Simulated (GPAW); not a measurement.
The cell of KFeN (R3m, No. 160). The cell is taken from a cell listed in the Materials Project, as set up for an electronic-structure calculation.

```cif
data_structure
_symmetry_space_group_name_H-M 'R3m:H'
_symmetry_Int_Tables_number 160
_cell_length_a 3.0817
_cell_length_b 3.0817
_cell_length_c 16.5308
_cell_angle_alpha 90.000
_cell_angle_beta 90.000
_cell_angle_gamma 120.000
_cell_volume 135.96
loop_
_atom_site_label
_atom_site_type_symbol
_atom_site_symmetry_multiplicity
_atom_site_Wyckoff_symbol
_atom_site_fract_x
_atom_site_fract_y
_atom_site_fract_z
_atom_site_occupancy
Fe1 Fe 3 a 0.33333 0.66667 0.20249 1
K1 K 3 a 0.00000 0.00000 0.02897 1
N1 N 3 a 0.00000 0.00000 0.22726 1
```

### Take as void every point where the procrystal density (the sum of the densities of spherically averaged neutral Hartree-Fock atoms) is below 0.01 e/bohr³. What do the voids look like?

The voids take about 9.4 % of the cell (13 Å³ of 136.0 Å³) and are bounded by about 58 Å² of surface per cell. Where they connect, they form a two-dimensional network in layers parallel to (001).

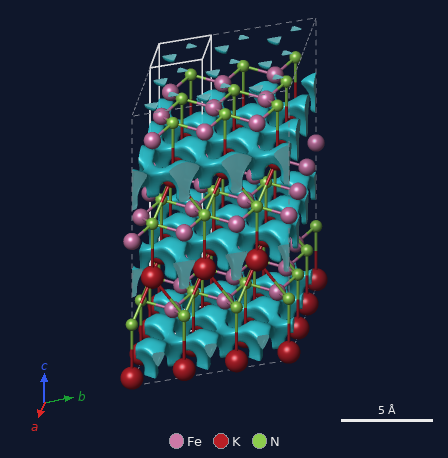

The voids drawn in 3×3×1 cells, view from a free direction. Pale faces close the region where the drawn box cuts it.

The PBE single point behind this (3 atoms in its input) took 34 min of wall time on one thread of Arm Neoverse N1. The host was shared, so the time is rough.
